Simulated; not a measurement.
# Ta₁₆O₃: geometry relaxation (part 1 of 3)

The run: geometry relaxation of Ta₁₆O₃ (slab, 19 atoms in the cell). Method and program: DFT PBE+D3(BJ), scalar-relativistic, plane waves, PAW, no spin polarisation.

The structure derives from an entry of the Crystallography Open Database. The input holds or restrains some coordinates. It belongs to a series of runs on one base structure; here: 1 O3 a cell, tilted, over a bridge Ta-Ta site. Figures and captions count atoms from 1; the log counts them from 0 in places.

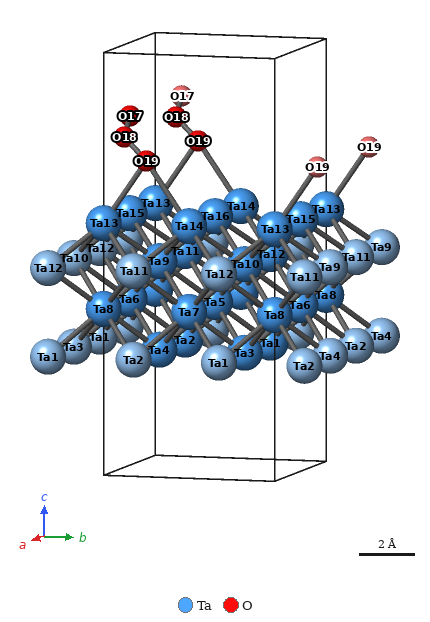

**Figure 1.** The input geometry (ball-and-stick view of the cell of the calculation, with the vacuum cut short, seen slightly off an axis; neighbours outside the cell are drawn fainter; atoms are numbered from 1 in the order of the input). An atom can appear more than once, as a periodic image.

## Key numbers

- outcome: converged under the restraints of the input
- electrons treated: 226
- free energy: −160616.9434 eV
- work function, top face: 4.38 eV
- work function, bottom face: 4.01 eV
- Fermi energy: 2.564 eV
- gap on the k-point mesh: none (metallic)
- final volume: 1053.66 Å³
- work function (upper face): 4.38 eV
- largest force (length of the vector) at the end, held atoms and coordinates included: 1.294 eV/Å
- hardware: 4 threads of Arm Neoverse V1, 24 GiB of memory available, shared host
- wall time: 21 min (CPU time 84 min)
- peak memory: 2.9 GiB

The program warns: the exchange-correlation potential is rough where the density is thin. Spin–orbit coupling is left out, which matters for Ta.

## Input
```yaml
crystal:
  lattice:
    - [6.5698933884, 0.0, 0.0]
    - [0.0, 6.5698933884, 0.0]
    - [0.0, 0.0, 24.4109200413]
  atoms:
    - { symbol: Ta, position: [0.25, 0.75, 0.3277221828] }
    - { symbol: Ta, position: [0.25, 0.25, 0.3277221828] }
    - { symbol: Ta, position: [0.75, 0.75, 0.3277221828] }
    - { symbol: Ta, position: [0.75, 0.25, 0.3277221828] }
    - { symbol: Ta, position: [0.5, 0.5, 0.3950065516] }
    - { symbol: Ta, position: [0.5, 0.0, 0.3950065516] }
    - { symbol: Ta, position: [0.0, 0.5, 0.3950065516] }
    - { symbol: Ta, position: [0.0, 0.0, 0.3950065516] }
    - { symbol: Ta, position: [0.75, 0.25, 0.462195497] }
    - { symbol: Ta, position: [0.75, 0.75, 0.462195497] }
    - { symbol: Ta, position: [0.25, 0.25, 0.462195497] }
    - { symbol: Ta, position: [0.25, 0.75, 0.462195497] }
    - { symbol: Ta, position: [0.0, 0.0, 0.5251447526] }
    - { symbol: Ta, position: [0.0, 0.5, 0.5251447526] }
    - { symbol: Ta, position: [0.5, 0.0, 0.5251447526] }
    - { symbol: Ta, position: [0.5, 0.5, 0.5251447526] }
    - { symbol: O, position: [-0.2028790341, 0.0922086236, 0.6825947788] }
    - { symbol: O, position: [-0.021815163, 0.1140726866, 0.6562377223] }
    - { symbol: O, position: [0.0, 0.25, 0.6218227966] }
basis:
  ecutwfc: 420
kpoints:
  mp_grid: { grid: [3, 3, 1] }
hamiltonian:
  xc: pbe
  dispersion: d3bj
scf:
  occupations: { method: gaussian, width: 0.1 }
output:
  forces: true
  eigenvalues: true
  write_density: true
  write_potential: true
  elf: true
  volumetric_format: npy
relax:
  adjacent_minimum: "off"
  f_tol: 0.04
  max_steps: 100
  constraints: [{ sites: [0, 1, 2, 3, 4, 5, 6, 7] }]
efield:
  axis: 3
  dipole_correction: true
  ramp_width: 0.04
```

Launch command:
```bash
dft run input.yaml --threads 4 --pin off --max-ram 10240MiB --backend cpu --events-out ev --progress --plain --runs-dir out
```

## Log
```
Engine: dft, aarch64-unknown-linux-gnu
Pseudopotentials: kind: paw
Pseudopotential: Ta, paw, valence charge 13, recommended cutoff 420 eV (normal), Ta.paw
Pseudopotential: O, paw, valence charge 6, recommended cutoff 420 eV (normal), O.paw
Functional definition: PBE
  parameter kappa = 0.804
  parameter beta = 0.06672455060314922
  exchange = pbe_x(kappa = kappa, mu = beta*pi^2/3)
  correlation = pbe_c(beta = beta)
Crystal: 19 atoms, lattice volume = 1053.661 Å³
Basis set: ecut = 420 eV, 20565 PW (Γ), exchange–correlation on 90×90×360 points (8 copies of the dense FFT grid, shifted against one another)
Bands: 136, of which v1, the nominal top of the filled ones, is band 113 counted from 1 (112 counted from 0)
Symmetry: 1 space group operations
Space group: P1 (ITA 1), of the structure as read, at distance tolerance 1.0e-4 Å
k-points: 5 of 9 (time reversal used)
Non-local potential: Ta, projectors of the file, l = 0: 3, l = 1: 2, l = 2: 2, l = 3: 1
Non-local potential: O, projectors of the file, l = 0: 2, l = 1: 2, l = 2: 1
PAW form: soft (Blöchl's): semilocal exchange-correlation on the pseudo side does not see the compensation charge
PAW one-centre angular grid: Ta, 590 points (default); XC on 64 Gauss nodes
PAW one-centre angular grid: O, 110 points (default); XC on 64 Gauss nodes
Initial density: superposition of atomic densities (neutral atoms: chi_scale 0, normalization atom), corrected by the library's trained network
Initial wavefunctions: pseudopotential atomic-orbital guess
Functional: x = pbe(κ = 0.804, μ = 0.2195149727645171), c = pbe(β = 0.06672455060314922)
SCF iter   1: F=—  HF=-160603.345973 eV  |F-HF|=—  |Δ(HF+E_count)|=         —  Δρ=2.22e-2  dr2=1.33e1  ethr=1.77e-3  p=-0.332 e·Å  D=-5.70e-2 V/Å  ΔV_dip=1.39 eV  dr2_dipole=1.92e0  V_vac-E_F(+/−)=5.35/3.96 eV  ⟨swp⟩=11.6  Hψ=3091  notcnv=0
efield: sawtooth ramp at fractional position 0.9852 (placed from the atoms, in the widest stretch of the axis that holds none; the zero of the levels goes with the place), width 0.0400; the density the first Hamiltonian is built on has a dipole p = -0.332 e·Å; the dipole correction subtracts the counter field D = -5.70e-2 V/Å, which shifts the + side's vacuum level by +1.39 eV against the − side's; the planar-averaged density in the ramp window peaks in size at 5.9e-5 e/Å³
preconditioner: auto → LDOS  [metal: Δε(μ)=0.083 eV  Ē_g=4.098 eV  σ=0.100 eV  W_gap=0.43  n_scr=156 (ndim 8)  ℏωp=11.1 eV  f_vac=0.596  D(μ)=11.63/eV (n_scr^D=58)  β→1.0]
SCF iter   2: F=—  HF=-160625.597907 eV  |F-HF|=—  |Δ(HF+E_count)|=    2.23e1  Δρ=9.86e-2  dr2=4.58e2  ethr=1.77e-3  p=-1.315 e·Å  D=-2.26e-1 V/Å  ΔV_dip=5.51 eV  dr2_dipole=1.70e2  V_vac-E_F(+/−)=9.20/3.69 eV  ⟨swp⟩=4.2  Hψ=1434  notcnv=0  defer=60  recentre
SCF iter   3: F=—  HF=-160602.571045 eV  |F-HF|=—  |Δ(HF+E_count)|=    2.30e1  Δρ=1.30e-2  dr2=5.44e0  ethr=1.77e-3  p=-0.382 e·Å  D=-6.56e-2 V/Å  ΔV_dip=1.60 eV  dr2_dipole=7.67e-1  V_vac-E_F(+/−)=5.54/3.94 eV  ⟨swp⟩=4.0  Hψ=1452  notcnv=0  defer=8
SCF iter   4: F=—  HF=-160602.509381 eV  |F-HF|=—  |Δ(HF+E_count)|=   6.17e-2  Δρ=1.50e-2  dr2=4.95e0  ethr=1.77e-3  p=-0.488 e·Å  D=-8.38e-2 V/Å  ΔV_dip=2.05 eV  dr2_dipole=1.74e0  V_vac-E_F(+/−)=5.96/3.92 eV  ⟨swp⟩=2.0  Hψ=899  notcnv=0  defer=36
SCF iter   5: F=—  HF=-160602.321397 eV  |F-HF|=—  |Δ(HF+E_count)|=   1.88e-1  Δρ=8.74e-3  dr2=2.06e0  ethr=1.77e-3  p=-0.462 e·Å  D=-7.94e-2 V/Å  ΔV_dip=1.94 eV  dr2_dipole=7.80e-1  V_vac-E_F(+/−)=5.87/3.93 eV  ⟨swp⟩=2.0  Hψ=1007  notcnv=0  defer=38
SCF iter   6: F=—  HF=-160602.559643 eV  |F-HF|=—  |Δ(HF+E_count)|=   2.38e-1  Δρ=1.95e-2  dr2=8.51e0  ethr=9.13e-4  p=-0.385 e·Å  D=-6.62e-2 V/Å  ΔV_dip=1.62 eV  dr2_dipole=2.54e0  V_vac-E_F(+/−)=5.65/4.04 eV  ⟨swp⟩=2.0  Hψ=938  notcnv=0  defer=38  recentre
SCF iter   7: F=—  HF=-160602.369193 eV  |F-HF|=—  |Δ(HF+E_count)|=   1.90e-1  Δρ=1.09e-2  dr2=3.09e0  ethr=9.13e-4  p=-0.482 e·Å  D=-8.28e-2 V/Å  ΔV_dip=2.02 eV  dr2_dipole=1.08e0  V_vac-E_F(+/−)=5.98/3.96 eV  ⟨swp⟩=2.0  Hψ=1101  notcnv=0  defer=38
SCF iter   8: F=—  HF=-160602.264115 eV  |F-HF|=—  |Δ(HF+E_count)|=   1.05e-1  Δρ=1.78e-3  dr2=6.75e-2  ethr=9.13e-4  p=-0.447 e·Å  D=-7.68e-2 V/Å  ΔV_dip=1.87 eV  dr2_dipole=1.32e-2  V_vac-E_F(+/−)=5.88/4.01 eV  ⟨swp⟩=1.2  Hψ=703  notcnv=0  defer=38
SCF iter   9: F=—  HF=-160602.262692 eV  |F-HF|=—  |Δ(HF+E_count)|=   1.42e-3  Δρ=1.88e-3  dr2=9.02e-2  ethr=2.99e-5  p=-0.446 e·Å  D=-7.65e-2 V/Å  ΔV_dip=1.87 eV  dr2_dipole=2.44e-2  V_vac-E_F(+/−)=5.88/4.01 eV  ⟨swp⟩=2.0  Hψ=839  notcnv=0  defer=38
SCF iter  10: F=—  HF=-160602.262031 eV  |F-HF|=—  |Δ(HF+E_count)|=   6.62e-4  Δρ=1.09e-3  dr2=2.99e-2  ethr=2.99e-5  p=-0.438 e·Å  D=-7.53e-2 V/Å  ΔV_dip=1.84 eV  dr2_dipole=9.80e-3  V_vac-E_F(+/−)=5.86/4.02 eV  ⟨swp⟩=1.6  Hψ=689  notcnv=0  defer=38
SCF iter  11: F=—  HF=-160602.262147 eV  |F-HF|=—  |Δ(HF+E_count)|=   1.16e-4  Δρ=6.15e-4  dr2=5.65e-3  ethr=1.32e-5  p=-0.441 e·Å  D=-7.58e-2 V/Å  ΔV_dip=1.85 eV  dr2_dipole=2.90e-4  V_vac-E_F(+/−)=5.87/4.02 eV  ⟨swp⟩=1.6  Hψ=748  notcnv=0  defer=38
SCF iter  12: F=—  HF=-160602.261997 eV  |F-HF|=—  |Δ(HF+E_count)|=   1.50e-4  Δρ=3.59e-4  dr2=1.56e-3  ethr=2.50e-6  p=-0.441 e·Å  D=-7.57e-2 V/Å  ΔV_dip=1.85 eV  dr2_dipole=1.60e-6  V_vac-E_F(+/−)=5.87/4.02 eV  ⟨swp⟩=2.0  Hψ=905  notcnv=0  defer=38
SCF iter  13: F=—  HF=-160602.261913 eV  |F-HF|=—  |Δ(HF+E_count)|=   8.41e-5  Δρ=1.80e-4  dr2=4.24e-4  ethr=6.89e-7  p=-0.440 e·Å  D=-7.56e-2 V/Å  ΔV_dip=1.85 eV  dr2_dipole=4.41e-5  V_vac-E_F(+/−)=5.87/4.02 eV  ⟨swp⟩=2.0  Hψ=831  notcnv=0  defer=38
SCF iter  14: F=—  HF=-160602.261884 eV  |F-HF|=—  |Δ(HF+E_count)|=   2.93e-5  Δρ=1.40e-4  dr2=6.14e-4  ethr=1.88e-7  p=-0.441 e·Å  D=-7.57e-2 V/Å  ΔV_dip=1.85 eV  dr2_dipole=2.01e-4  V_vac-E_F(+/−)=5.87/4.02 eV  ⟨swp⟩=2.0  Hψ=887  notcnv=0  defer=38
SCF iter  15: F=—  HF=-160602.261881 eV  |F-HF|=—  |Δ(HF+E_count)|=   2.96e-6  Δρ=7.23e-5  dr2=1.67e-4  ethr=1.88e-7  p=-0.440 e·Å  D=-7.56e-2 V/Å  ΔV_dip=1.85 eV  dr2_dipole=5.58e-5  V_vac-E_F(+/−)=5.87/4.02 eV  ⟨swp⟩=1.0  Hψ=642  notcnv=0  defer=38
SCF iter  16: F=-160602.261880 eV  HF=-160602.261884 eV  |F-HF|=3.78e-6  |Δ(HF+E_count)|=   3.20e-6  Δρ=1.26e-5  dr2=5.32e-6  ethr=1.77e-8  p=-0.440 e·Å  D=-7.56e-2 V/Å  ΔV_dip=1.85 eV  dr2_dipole=1.90e-6  V_vac-E_F(+/−)=5.87/4.02 eV  ⟨swp⟩=39.8  Hψ=7151  notcnv=0
SCF 1 converged in 16 iterations: F = -160602.261880 eV  dr2 = 5.32e-6
  greatest PAW one-centre occupation: 1.000 electrons in one spin orbital (limit 2), on the Ta atom at site 9 (counted from 0), in its partial waves of l = 0
relax step   1: F+E_penalty+E_count = -160602.26188011 eV  Δ(F+E_penalty+E_count) = +0.000e0 eV  max|allowed force component| = 4.139e0 eV/Å  Δτ_max = 0.0000 Å  (16 SCF iters, dr2 threshold 4.00e-5 eV, accepted)
Initial density: handed on by an earlier stage of this run
Initial wavefunctions: those handed on with the density
iter 1 solved again at ethr=2.18e-3 eV; its pass at ethr=3.10e-3 eV (dr2=4.94e0 eV) is discarded
SCF iter   1: F=—  HF=-160603.293161 eV  |F-HF|=—  |Δ(HF+E_count)|=         —  Δρ=1.70e-2  dr2=4.97e0  ethr=2.18e-3  p=-0.440 e·Å  D=-7.56e-2 V/Å  ΔV_dip=1.85 eV  dr2_dipole=1.43e0  V_vac-E_F(+/−)=5.92/4.08 eV  ⟨swp⟩=1.0  Hψ=2450  notcnv=0  defer=12
efield: sawtooth ramp at fractional position 0.9852 (handed on by an earlier solve), width 0.0400; the density the first Hamiltonian is built on has a dipole p = -0.440 e·Å; the dipole correction subtracts the counter field D = -7.56e-2 V/Å, which shifts the + side's vacuum level by +1.85 eV against the − side's; the planar-averaged density in the ramp window peaks in size at 3.2e-6 e/Å³
preconditioner: auto → LDOS  [metal: Δε(μ)=0.061 eV  Ē_g=3.943 eV  σ=0.100 eV  W_gap=0.31  n_scr=156 (ndim 8)  ℏωp=11.1 eV  f_vac=0.598  D(μ)=22.47/eV (n_scr^D=122)  β→1.0]
SCF iter   2: F=—  HF=-160603.145745 eV  |F-HF|=—  |Δ(HF+E_count)|=   1.47e-1  Δρ=1.57e-2  dr2=6.55e0  ethr=2.18e-3  p=-0.494 e·Å  D=-8.49e-2 V/Å  ΔV_dip=2.07 eV  dr2_dipole=1.84e0  V_vac-E_F(+/−)=6.08/4.01 eV  ⟨swp⟩=2.4  Hψ=962  notcnv=0  defer=12
SCF iter   3: F=—  HF=-160603.097904 eV  |F-HF|=—  |Δ(HF+E_count)|=   4.78e-2  Δρ=3.13e-3  dr2=3.54e-1  ethr=2.18e-3  p=-0.447 e·Å  D=-7.67e-2 V/Å  ΔV_dip=1.87 eV  dr2_dipole=1.41e-1  V_vac-E_F(+/−)=5.94/4.07 eV  ⟨swp⟩=2.0  Hψ=826  notcnv=0  defer=14
SCF iter   4: F=—  HF=-160603.091135 eV  |F-HF|=—  |Δ(HF+E_count)|=   6.77e-3  Δρ=7.35e-4  dr2=1.47e-2  ethr=1.56e-4  p=-0.453 e·Å  D=-7.78e-2 V/Å  ΔV_dip=1.90 eV  dr2_dipole=3.31e-3  V_vac-E_F(+/−)=5.95/4.05 eV  ⟨swp⟩=2.0  Hψ=876  notcnv=0  defer=31
SCF iter   5: F=—  HF=-160603.091875 eV  |F-HF|=—  |Δ(HF+E_count)|=   7.39e-4  Δρ=4.90e-4  dr2=4.26e-3  ethr=6.51e-6  p=-0.455 e·Å  D=-7.81e-2 V/Å  ΔV_dip=1.91 eV  dr2_dipole=1.03e-4  V_vac-E_F(+/−)=5.96/4.05 eV  ⟨swp⟩=2.0  Hψ=891  notcnv=0  defer=31
SCF iter   6: F=—  HF=-160603.092147 eV  |F-HF|=—  |Δ(HF+E_count)|=   2.72e-4  Δρ=3.36e-4  dr2=1.13e-3  ethr=1.89e-6  p=-0.455 e·Å  D=-7.81e-2 V/Å  ΔV_dip=1.91 eV  dr2_dipole=1.02e-6  V_vac-E_F(+/−)=5.96/4.05 eV  ⟨swp⟩=2.0  Hψ=936  notcnv=0  defer=32
SCF iter   7: F=—  HF=-160603.092326 eV  |F-HF|=—  |Δ(HF+E_count)|=   1.80e-4  Δρ=2.37e-4  dr2=5.18e-4  ethr=4.98e-7  p=-0.454 e·Å  D=-7.80e-2 V/Å  ΔV_dip=1.90 eV  dr2_dipole=3.14e-7  V_vac-E_F(+/−)=5.96/4.05 eV  ⟨swp⟩=2.0  Hψ=886  notcnv=0  defer=32
SCF iter   8: F=—  HF=-160603.092508 eV  |F-HF|=—  |Δ(HF+E_count)|=   1.81e-4  Δρ=1.45e-4  dr2=2.60e-4  ethr=2.29e-7  p=-0.454 e·Å  D=-7.80e-2 V/Å  ΔV_dip=1.90 eV  dr2_dipole=4.10e-6  V_vac-E_F(+/−)=5.96/4.05 eV  ⟨swp⟩=2.0  Hψ=909  notcnv=0  defer=32
SCF iter   9: F=—  HF=-160603.092616 eV  |F-HF|=—  |Δ(HF+E_count)|=   1.08e-4  Δρ=6.55e-5  dr2=9.56e-5  ethr=1.15e-7  p=-0.454 e·Å  D=-7.79e-2 V/Å  ΔV_dip=1.90 eV  dr2_dipole=2.64e-5  V_vac-E_F(+/−)=5.95/4.05 eV  ⟨swp⟩=2.0  Hψ=908  notcnv=0  defer=32
SCF iter  10: F=-160603.092671 eV  HF=-160603.092678 eV  |F-HF|=6.92e-6  |Δ(HF+E_count)|=   6.23e-5  Δρ=2.39e-5  dr2=1.45e-5  ethr=4.23e-8  p=-0.454 e·Å  D=-7.79e-2 V/Å  ΔV_dip=1.90 eV  dr2_dipole=2.92e-6  V_vac-E_F(+/−)=5.95/4.05 eV  ⟨swp⟩=41.8  Hψ=8240  notcnv=0
SCF 2 converged in 10 iterations: F = -160603.092671 eV  dr2 = 1.45e-5
[... from here on the iterations of each SCF are left out, up to the last one ...]
relax step   2: F+E_penalty+E_count = -160603.09267088 eV  Δ(F+E_penalty+E_count) = -8.308e-1 eV  max|allowed force component| = 4.409e0 eV/Å  Δτ_max = 0.1948 Å  (10 SCF iters, dr2 threshold 1.00e-4 eV, accepted)
[... from here on the SCF iterations and repeated set-up lines of each step are left out, up to the last step ...]
SCF 3 converged in 8 iterations: F = -160603.909054 eV  dr2 = 5.46e-5
relax step   3: F+E_penalty+E_count = -160603.90905412 eV  Δ(F+E_penalty+E_count) = -8.164e-1 eV  max|allowed force component| = 4.724e0 eV/Å  Δτ_max = 0.1944 Å  (8 SCF iters, dr2 threshold 1.00e-4 eV, accepted)
SCF 4 converged in 9 iterations: F = -160604.744837 eV  dr2 = 1.63e-6
relax step   4: F+E_penalty+E_count = -160604.74483709 eV  Δ(F+E_penalty+E_count) = -8.358e-1 eV  max|allowed force component| = 3.704e0 eV/Å  Δτ_max = 0.1944 Å  (9 SCF iters, dr2 threshold 1.00e-4 eV, accepted)
SCF 5 converged in 10 iterations: F = -160605.908124 eV  dr2 = 4.87e-5
relax step   5: F+E_penalty+E_count = -160605.90812398 eV  Δ(F+E_penalty+E_count) = -1.163e0 eV  max|allowed force component| = 2.399e0 eV/Å  Δτ_max = 0.1949 Å  (10 SCF iters, dr2 threshold 1.00e-4 eV, accepted)
SCF 6 converged in 15 iterations: F = -160606.428282 eV  dr2 = 2.97e-6
relax step   6: F+E_penalty+E_count = -160606.42828247 eV  Δ(F+E_penalty+E_count) = -5.202e-1 eV  max|allowed force component| = 2.183e0 eV/Å  Δτ_max = 0.1954 Å  (15 SCF iters, dr2 threshold 1.00e-4 eV, accepted)
SCF 7 converged in 13 iterations: F = -160606.774010 eV  dr2 = 1.58e-5
relax step   7: F+E_penalty+E_count = -160606.77400982 eV  Δ(F+E_penalty+E_count) = -3.457e-1 eV  max|allowed force component| = 8.044e-1 eV/Å  Δτ_max = 0.1946 Å  (13 SCF iters, dr2 threshold 1.00e-4 eV, accepted)
SCF 8 converged in 12 iterations: F = -160606.971409 eV  dr2 = 4.78e-6
relax step   8: F+E_penalty+E_count = -160606.97140871 eV  Δ(F+E_penalty+E_count) = -1.974e-1 eV  max|allowed force component| = 6.592e-1 eV/Å  Δτ_max = 0.2000 Å  (12 SCF iters, dr2 threshold 8.78e-5 eV, accepted)
SCF 9 converged in 11 iterations: F = -160607.201037 eV  dr2 = 5.52e-6
relax step   9: F+E_penalty+E_count = -160607.20103723 eV  Δ(F+E_penalty+E_count) = -2.296e-1 eV  max|allowed force component| = 8.333e-1 eV/Å  Δτ_max = 0.2000 Å  (11 SCF iters, dr2 threshold 5.90e-5 eV, accepted)
SCF 10 converged in 11 iterations: F = -160607.477030 eV  dr2 = 7.95e-5
relax step  10: F+E_penalty+E_count = -160607.47703017 eV  Δ(F+E_penalty+E_count) = -2.760e-1 eV  max|allowed force component| = 9.683e-1 eV/Å  Δτ_max = 0.1932 Å  (11 SCF iters, dr2 threshold 1.00e-4 eV, accepted)
SCF 11 converged in 13 iterations: F = -160607.849762 eV  dr2 = 6.25e-5
relax step  11: F+E_penalty+E_count = -160607.84976218 eV  Δ(F+E_penalty+E_count) = -3.727e-1 eV  max|allowed force component| = 1.546e0 eV/Å  Δτ_max = 0.1959 Å  (13 SCF iters, dr2 threshold 1.00e-4 eV, accepted)
SCF 12 converged in 10 iterations: F = -160608.511585 eV  dr2 = 7.26e-5
relax step  12: F+E_penalty+E_count = -160608.51158507 eV  Δ(F+E_penalty+E_count) = -6.618e-1 eV  max|allowed force component| = 1.865e0 eV/Å  Δτ_max = 0.1951 Å  (10 SCF iters, dr2 threshold 1.00e-4 eV, accepted)
SCF 13 converged in 7 iterations: F = -160609.362966 eV  dr2 = 8.74e-6
relax step  13: F+E_penalty+E_count = -160609.36296598 eV  Δ(F+E_penalty+E_count) = -8.514e-1 eV  max|allowed force component| = 1.864e0 eV/Å  Δτ_max = 0.1951 Å  (7 SCF iters, dr2 threshold 1.00e-4 eV, accepted)
SCF 14 converged in 5 iterations: F = -160609.949149 eV  dr2 = 6.17e-5
relax step  14: F+E_penalty+E_count = -160609.94914947 eV  Δ(F+E_penalty+E_count) = -5.862e-1 eV  max|allowed force component| = 2.026e0 eV/Å  Δτ_max = 0.1951 Å  (5 SCF iters, dr2 threshold 1.00e-4 eV, accepted)
SCF 15 converged in 6 iterations: F = -160610.493520 eV  dr2 = 1.32e-5
relax step  15: F+E_penalty+E_count = -160610.49352012 eV  Δ(F+E_penalty+E_count) = -5.444e-1 eV  max|allowed force component| = 1.765e0 eV/Å  Δτ_max = 0.1950 Å  (6 SCF iters, dr2 threshold 1.00e-4 eV, accepted)
SCF 16 converged in 6 iterations: F = -160610.938089 eV  dr2 = 6.25e-6
```
